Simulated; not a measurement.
## LaIn₃ (Pm-3m): the states at the Fermi level

```yaml
crystal:
  lattice:
    - [4.77405, 0.00000, 0.00000]
    - [0.00000, 4.77405, 0.00000]
    - [0.00000, 0.00000, 4.77405]
  atoms:
    - { symbol: La, position: [0.00000, 0.00000, 0.00000] }
    - { symbol: In, position: [0.50000, 0.00000, 0.50000] }
    - { symbol: In, position: [0.00000, 0.50000, 0.50000] }
    - { symbol: In, position: [0.50000, 0.50000, 0.00000] }
```

Theory: DFT PBE, scalar-relativistic, plane waves, PAW; levels and slopes on a dense k mesh at the converged density. No spin polarisation. k mesh for the levels: 24×24×24. The geometry was not relaxed. The cell comes from a database of computed structures, not from a measurement.

Part 1: The sheets

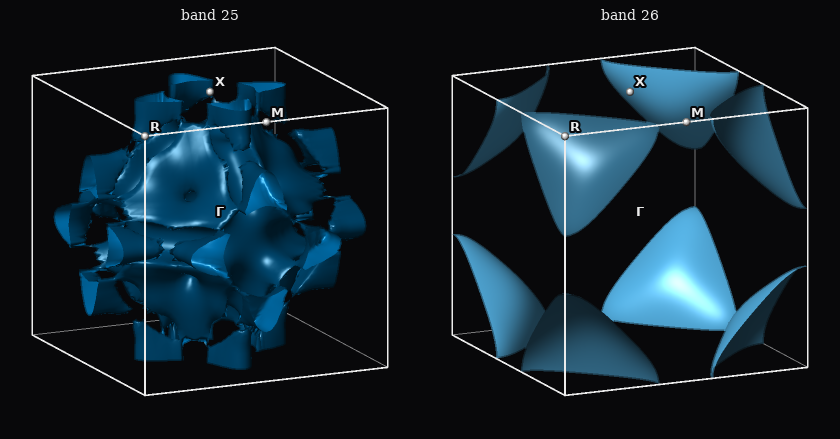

The figure shows the computed Fermi surface of this crystal. Each panel holds one band. The brighter face of a sheet looks towards empty states.

Q: Describe the Fermi surface sheet by sheet.

A: Two bands cross the Fermi level; this is a three-dimensional metal.

Band 25: an open hole network that joins neighbouring zones in all directions (17 % of the zone).
Band 26: one electron pocket centred at R (17 % of the zone).
A pocket cut by a face of the zone is counted once with the part on the opposite face.
The shape of the surface of band 25 changes its kind within 0.05 eV of this level, so small parts may appear, vanish, join or separate.

Q: What does the calculation give for N(E_F) and the Drude plasma frequency?

A: The density of states at the Fermi level is 2.8 states/eV per primitive cell. The intraband plasma frequency is 5.0 eV in all directions.

Part 2: Cuts and bands

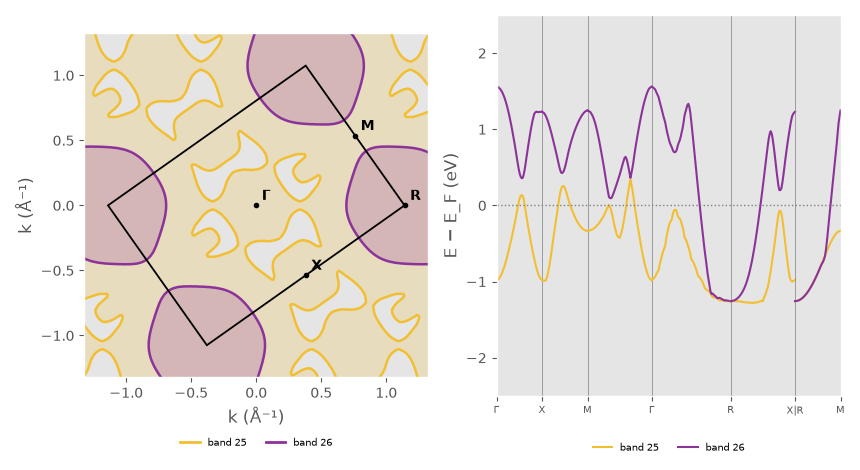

This crystal: cut through the Fermi surface in the plane through Γ, R and M, filled states shaded, and the bands that cross the Fermi level.

Q: Give each band's level at the labelled points, in eV from the Fermi level.

A:
| band | Γ | R | M | X |
| --- | --- | --- | --- | --- |
| band 25 | −0.98 | −1.26 | −0.33 | −0.98 |
| band 26 | +1.56 | −1.26 | +1.25 | +1.23 |

Negative values are filled states.

Part 3: Weight on the atoms

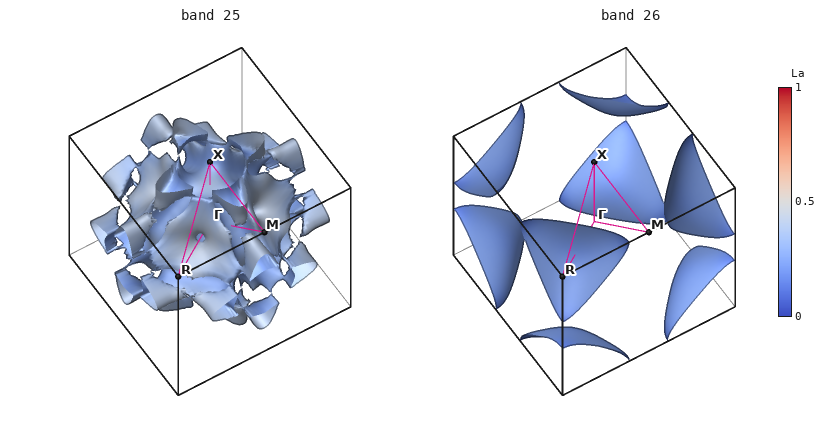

Fermi surface of this crystal, coloured by the weight of the states on La (Voronoi cells).

Q: How much La character do the sheets have, and what else?

A: Band 25: In (66 %) and La (34 %). Band 26: In (77 %) and La (23 %).

Part 4: Speeds

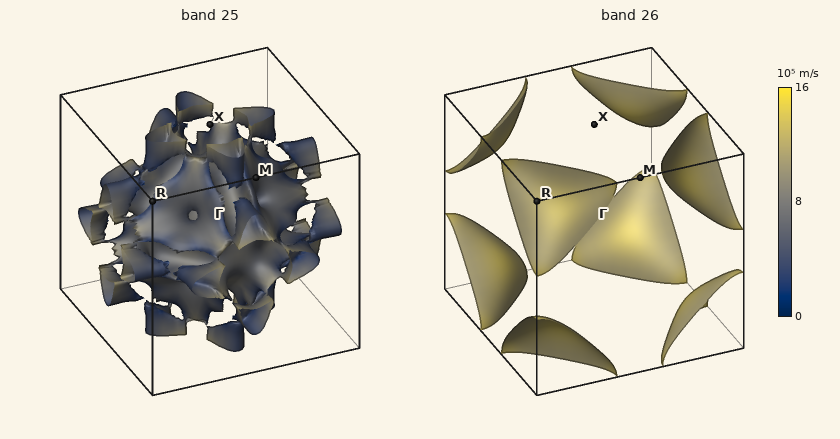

Fermi surface of this crystal, coloured by the Fermi speed.

Q: Give the range and mean of the Fermi speed for each band.

A: Band 25: 3.3 to 9.6 × 10⁵ m/s over most of the sheet, 6.1 × 10⁵ m/s on average over states. Band 26: 11 to 13 × 10⁵ m/s over most of the sheet, 11 × 10⁵ m/s on average over states.

Q: Which of these bands adds most to the density of states at the Fermi level?

A: Band 25, with 2.5 of 2.8 states/eV per cell.

Spin-orbit coupling is left out; with La and In it can split, shift or remove sheets. Necks and pockets thinner than about two mesh steps aren't resolved, so separate pockets may in truth be joined.

The run (self-consistency and the dense mesh) took 77 s on 1 thread of Arm Neoverse V1 (shared host), peak memory 0.88 GiB.
